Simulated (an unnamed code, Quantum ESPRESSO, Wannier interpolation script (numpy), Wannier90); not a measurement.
# Turning the moments of AlFe, part 2 of 2

The moments of AlFe are set along different axes. Does the Hall vector follow them, and does its size change?

unnamed code; PBE, plane waves, spinors with spin–orbit coupling; Wannier interpolation.

So far. Step 4 (Sums over the zone): On the meshes from coarse to fine the spin Hall component z:xy at 200 K reads 60, 122 and 118 (hbar/e) S/cm. The last step changes it by about 4 %. Step 5 (Self-consistent run, the unnamed code): The largest moment ends at 0.84 μB, far under the largest typed one.

## 6. The Wannier set

Level of this step: PBE plane-wave DFT on spinors with spin-orbit coupling, norm-conserving fully relativistic potentials; Wannier functions (unnamed code).

The Wannier step is made anew for this run.

Trial orbitals: Al 3s, Al 3p, Fe 4s, Fe 4p and Fe 3d (26 spinor functions). The windows are counted from the Fermi energy of the run before: outer to 46.6 eV above it, frozen to 3.0 eV.

The input, input.yaml:

```yaml
crystal:
  lattice:
    - [2.91, 0.0, 0.0]
    - [0.0, 2.91, 0.0]
    - [0.0, 0.0, 2.91]
  atoms:
    - { symbol: Al, position: [0.0, 0.0, 0.0] }
    - { symbol: Fe, position: [0.5, 0.5, 0.5], spin: 2.8, spin_axis: [0.57735027, 0.57735027, 0.57735027] }
kpoints:
  mp_grid: { grid: [7, 7, 7] }
scf:
  occupations: { method: fermi_dirac, width: 0.05 }
  n_extra_bands: 17
  max_iter: 120
hamiltonian:
  xc: pbe
  pseudopotentials: { kind: nc_fr }
magnetization:
  noncollinear: true
  spin_orbit: true
basis:
  ecutwfc: 980.0
checkpoint:
  read: ck
  post_process_only: true
output:
  wannier:
    kmesh: [5, 5, 5]
    projections:
      - { species: Al, l: s, shell: 3 }
      - { species: Al, l: p, shell: 3 }
      - { species: Fe, l: s, shell: 4 }
      - { species: Fe, l: p, shell: 4 }
      - { species: Fe, l: d, shell: 3 }
    seedname: w
    disentanglement: { window: [3.08, 60.23], frozen_window: [3.08, 16.6] }
```

On the command line:

```sh
dft run input.yaml --threads 2 --pin off --max-ram 6144MiB --backend cpu --events-out ev --progress --plain --runs-dir out
```

Numbers of over 12 decimals in the logs are rounded to 6 here.

The log of the run:

```text
[...]
Fe: the file doesn't list 4p, so it is added from the neutral free atom
[...]
Crystal: 2 atoms, lattice volume = 24.642 Å³
Basis set: ecut = 980 eV, 1743 PW (Γ)
Bands: 36, of which v1, the nominal top of the filled ones, is band 19 counted from 1 (18 counted from 0)
Symmetry: 6 space group operations + 6 with time reversal
[...]
k-points: 44 of 343 (time reversal used)
[...]
--- Band table (eV; the first three rows and the last of 44) ---
  k-point 0: bands = [... 15 lower, 13.0080, 13.0383, 14.0120, 14.0437, 14.0733, 19.5074, 19.5124, 19.6171, ... 13 higher]
  k-point 1: bands = [... 15 lower, 12.8266, 13.0320, 13.7855, 13.8205, 14.0694, 17.3331, 17.4789, 20.0806, ... 13 higher]
  k-point 2: bands = [... 15 lower, 12.4408, 13.0740, 13.3363, 13.3730, 14.1205, 15.0105, 15.4832, 21.4559, ... 13 higher]
  k-point 43: bands = [... 15 lower, 13.4874, 14.2030, 14.2131, 14.7550, 15.0207, 16.4418, 16.4571, 16.6644, ... 13 higher]
[key lines of the parts left out:]
Magnetization: |M| = 0.8165 μB,  M = (+0.4714, +0.4714, +0.4714) μB
Free energy (F): -3473.638993 eV
Fermi energy:    13.595375 eV
```

Wall time 58 s (2 threads of Arm Neoverse V1, shared host); peak memory 0.97 GiB.

The run warns that some states missed the solver's threshold; the test on the path below shows whether that reached the model.

The run wrote the overlaps, projections and energies for the next step.

## 7. Sums over the zone

The script again builds its own model from the overlaps and sums it.

The input, berry.in:

```
seed = w
model = projections
fermi_energy = 13.59538
temperature = 200
threads = 2
electrons = 11
moments = -0.016 -0.016 -0.016  0.485 0.485 0.485
meshes = 20 20 20  50 50 50  70 70 70
reduce_mesh = true
outer_window = 3.08 56.17
frozen_window = 3.08 16.60
subspace_iterations = 15
spread_steps = 150
start = atomic
l_leaves_out = 4  # p shells of the metals
broadening = 0.1
plane = -0.5 -0.5 -0.0  1 0 0  0 1 0
plane_points = 61
node_window = 0.2
node_mesh = 14
tight_binding_limit = true
bands_file = bands.tsv
path = 0 0 0  0 0.5 0  0.5 0.5 0  0 0 0  0.5 0.5 0.5  0 0.5 0
check_window = 1.5
```

On the command line:

```sh
python berry.py berry.in
```

The log of the run:

```text
Wannier interpolation of Berry-phase quantities

 bands 74, functions 26, k-points 125 (5 5 5), neighbours 6
 states in the outer window: 54 to 65; frozen: 12 to 14
 subspace: Omega_I = 17.6636 A^2 after 15 iterations; least singular value of the projections 1.01e-01; spread descent 45 steps; share on the trial orbitals 0.9853
 total spread 29.2514 A^2
   n      centre (A)                     spread (A^2)
   1    0.0000    0.0000    0.0000     1.2460
   2    0.0000    0.0000    0.0000     1.2500
   3    0.0000    0.0000    0.0000     1.3422
   4    0.0000    0.0000    0.0000     1.3341
   5    0.0000    0.0000    0.0000     1.3423
   6    0.0000    0.0000    0.0000     1.3342
[...]
sums are averaged over 12 operations of the point group (6 with time reversal)
 Fermi level of the model for 11 electrons at 200 K: 13.5724 eV (-23 meV from the typed one)

 bands on the path within 1.5 eV of the Fermi level: miss against the run's own, r.m.s. 25.8 meV, largest 153 meV (1020 levels)
 model ready after 13 s

 anomalous Hall conductivity at the Fermi level (S/cm)
   mesh            T = 0: yz          zx          xy    |  T: yz          zx          xy       seconds   points summed
   20   20   20        179.7       179.7       179.7  |       171.4       171.4       171.4       5.6      8000
   50   50   50        525.0       525.0       525.0  |       388.7       388.7       388.7      10.2     14500
   70   70   70        304.4       304.4       304.4  |       294.4       294.4       294.4      25.1     36000
 mesh 20 20 20: spin Hall z:xy x:yz y:zx     223.0     223.0     223.0; orbital    1661.9    1661.9    1661.9; Nernst  -0.383  -0.383  -0.383
 mesh 50 50 50: spin Hall z:xy x:yz y:zx     311.6     311.6     311.6; orbital    1921.7    1921.7    1921.7; Nernst  -1.820  -1.820  -1.820
 mesh 70 70 70: spin Hall z:xy x:yz y:zx     275.2     275.2     275.2; orbital    1801.9    1801.9    1801.9; Nernst  -0.988  -0.988  -0.988
 without the off-diagonal position elements, mesh 50 50 50, at T:       390.3       390.3       390.3
 largest part removed by the averaging on the shifted mesh 20 20 20 (noise of model and mesh): ahc 27, shc 68, ohc 209

 at the Fermi level, T = 200 K: states below 11.001, density of states 2.347 /eV a cell
 anomalous Nernst conductivity yz zx xy (A/(m K)):    -0.988    -0.988    -0.988
 plasma energies xx yy zz (eV):    5.269    5.269    5.269
 spin moment of the model (muB):    0.465    0.465    0.465
 orbital moment about the atoms (muB):   0.0309   0.0309   0.0309
 spin Hall conductivity ((hbar/e) S/cm); rows current, columns field
   x         0.0      -42.8       42.8
            40.6        3.0      275.2
           -40.6     -275.2       -3.0
   y        -3.0      -40.6     -275.2
            42.8        0.0      -42.8
           275.2       40.6        3.0
   z         3.0      275.2       40.6
          -275.2       -3.0      -40.6
           -42.8       42.8        0.0
 orbital (atom-centred) Hall conductivity ((hbar/e) S/cm); rows current, columns field
   x         0.0      -52.3       52.3
            -5.1       -7.7     1801.9
             5.1    -1801.9        7.7
   y         7.7        5.1    -1801.9
            52.3        0.0      -52.3
          1801.9       -5.1       -7.7
   z        -7.7     1801.9       -5.1
         -1801.9        7.7        5.1
           -52.3       52.3        0.0
[...]
curvature map on 61 x 61 points: largest |Omega| x y z (A^2)       17.0       17.0        1.8

 touching points of neighbouring bands within 0.2 eV: 28 found (13 s; the search isn't exhaustive)
    k (fractional)              lower band  E-EF (eV)  Chern number
  -0.4998  -0.4998  -0.4964        7       0.128 line or unresolved
   0.3674   0.3674   0.3674       10       0.052       -1
   0.3678   0.4991   0.4991        8       0.148 line or unresolved
   0.4991   0.3678   0.4991        8       0.148 line or unresolved
   0.4992   0.4992   0.3678        8       0.147 line or unresolved
   0.1721   0.1721   0.1721       11      -0.134       +1
   0.4998   0.4998   0.4964        7       0.128 line or unresolved
  -0.4992  -0.4992  -0.3678        8       0.147 line or unresolved
  -0.4991  -0.3678  -0.4991        8       0.148 line or unresolved
  -0.3678  -0.4991  -0.4991        8       0.148 line or unresolved
  -0.1721  -0.1721  -0.1721       11      -0.134       -1
   0.1887  -0.4998   0.1886       11      -0.084 line or unresolved
  -0.4998   0.1887   0.1886       11      -0.084 line or unresolved
   0.1887   0.1887  -0.4998       11      -0.084 line or unresolved
  -0.3681  -0.3681  -0.4145       10       0.114       -1
  -0.4145  -0.3681  -0.3681       10       0.114       -1
  -0.3681  -0.4145  -0.3681       10       0.114       -1
   0.3723   0.3723   0.3723       11       0.135       +1
  -0.3723  -0.3723  -0.3723       11       0.135       -1
  -0.1887  -0.1887   0.4998       11      -0.084 line or unresolved
  -0.1887   0.4998  -0.1886       11      -0.084 line or unresolved
   0.4998  -0.1887  -0.1886       11      -0.084 line or unresolved
  -0.1759   0.1746   0.1747       11      -0.149 line or unresolved
   0.1746  -0.1759   0.1747       11      -0.149 line or unresolved
   0.1748   0.1748  -0.1760       11      -0.149 line or unresolved
  -0.1746   0.1759  -0.1747       11      -0.149 line or unresolved
   0.1759  -0.1746  -0.1747       11      -0.149 line or unresolved
  -0.1748  -0.1748   0.1760       11      -0.149 line or unresolved

 done after 77 s
```

Wall time 77 s (2 threads); peak memory 0.38 GiB.

Counting electrons on the dense mesh moves the Fermi energy by -23 meV from the typed one; the mesh and smearing of the self-consistent run and the miss of the model all enter. All sums of the script use the moved value.

The model follows the run's bands within 1.5 eV of the Fermi energy to 26 meV r.m.s. and 153 meV at worst, inside the 50 and 400 meV that were set as limits.

On the meshes from coarse to fine the Hall conductivity along the spin axis at 200 K reads 297, 673 and 510 S/cm. The last step changes it by about 32 %, so the sum is not converged.

T = 200 K, mesh [70, 70, 70]. The anomalous Hall conductivity, yz = zx = xy by shift of the Fermi energy, zero at the neutral filling:

```
shift of the Fermi energy (eV)  anomalous Hall conductivity, yz = zx = xy (S/cm)
                          -1.4                                               595
                          -1.2                                               292
                          -1.0                                               170
                          -0.8                                              -451
                          -0.6                                              -907
                          -0.4                                              -530
                          -0.2                                              -176
                           0.0                                               294
                           0.2                                               216
                           0.4                                               163
                           0.6                                              99.5
                           0.8                                              -149
                           1.0                                             -29.8
                           1.2                                             -51.2
                           1.4                                             -70.1
```

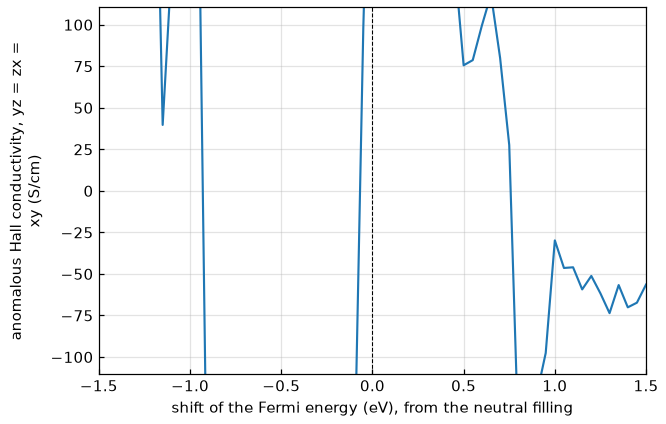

Anomalous Hall conductivity, yz = zx = xy against shift of the Fermi energy.

## 8. Side by side

```
                          run  Hall conductivity along the spin axis (S/cm)  miss along the path near the Fermi energy, r.m.s. (eV)  Hall vector (S/cm)
spin along (0.00, 0.00, 1.00)                                           260                                                  0.0258         (0, 0, 260)
spin along (0.58, 0.58, 0.58)                                           510                                                  0.0258     (294, 294, 294)
```

## 9. Results

| Item | Value |
| --- | --- |
| Hall conductivity along the spin axis, spin along (0.00, 0.00, 1.00) | 260 S/cm |
| Hall conductivity along the spin axis, spin along (0.58, 0.58, 0.58) | 510 S/cm, in doubt |

What this shows: The part along the spin axis is 260 and 510 S/cm for the axes in turn, a spread of 49 % of the largest, against a last mesh step of up to 163 S/cm. In doubt for spin along (0.00, 0.00, 1.00): the spin Hall value (on the coarsest mesh the averaging over the point group removed a part that isn't small against it). In doubt for spin along (0.58, 0.58, 0.58): the Hall value (not converged in the mesh). Some of the Wannier steps also ran the program's own minimisation, which isn't used in the sums. The free energies of the axes agree within 0.05 meV a cell, too close to name an easy axis. Only the intrinsic part is computed; wherever there are carriers, scattering adds side-jump and skew parts of either sign. The moments ended far under the typed ones, so the state and its Hall response may hang strongly on the settings.

[Logs and program files are shortened in this print: banners, set-up blocks, solver, clock and traceback lines can be left out without a mark of their own.]

[Logs are printed without paths, hosts, clocks, repeated set-up lines and the standing remarks that a program may print on its own settings, such as how far it seeks lower states.]

[Hosts, paths, dates, database ids (printed as entryN), source tags and the programs' standing remarks are cut or masked in the printed files.]

[Where a cell is said to come from a database of computed structures, the database is the Materials Project.]

[Lattice constants of own cells that a recipe calls measured were typed without a cited source.]

[This study's Quantum ESPRESSO runs used version 7.5.]
